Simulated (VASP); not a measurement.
# The band structure of NaI, by element

NaI (space group Fm3̄m, No. 225), a = 6.473 Å. Calculated in VASP with the HSE06 functional and spin–orbit coupling (a plane-wave cutoff of 350 eV and 4 × 4 × 4 k-points). The size of the dots shows how much of each state lies on each element, as shares of the weight projected on atoms.

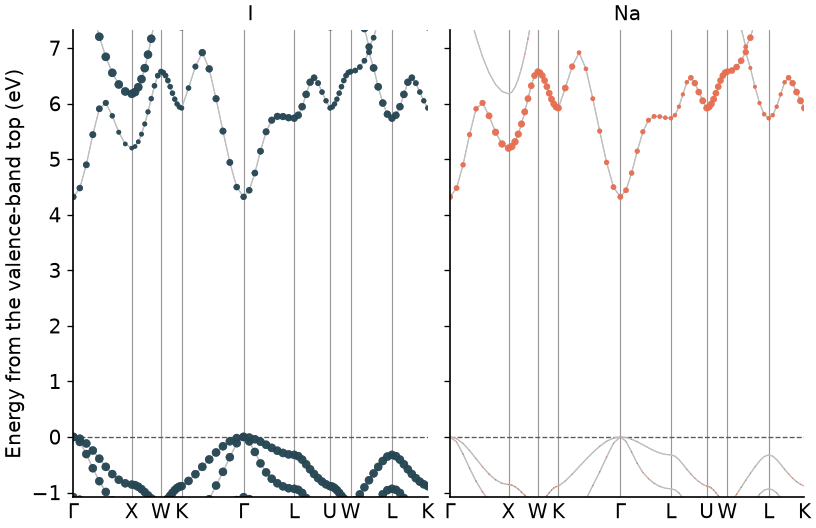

At the valence-band top, at Γ, nearly all of the weight lies on I. At the conduction-band bottom, at Γ, 55 % of the weight lies on I and 45 % on Na. Both band edges lie at Γ on this path. The gap is 4.32 eV and direct on this path, to within 0.01 eV.

The run (VASP, SCF and bands, HSE06, spin-orbit, NaI, 2 atoms, k-mesh 4×4×4, cutoff 350 eV) took 21 min on 4 MPI ranks of Intel Xeon Platinum 8259CL at 2.50GHz (Skylake/Cascade Lake), shared host.
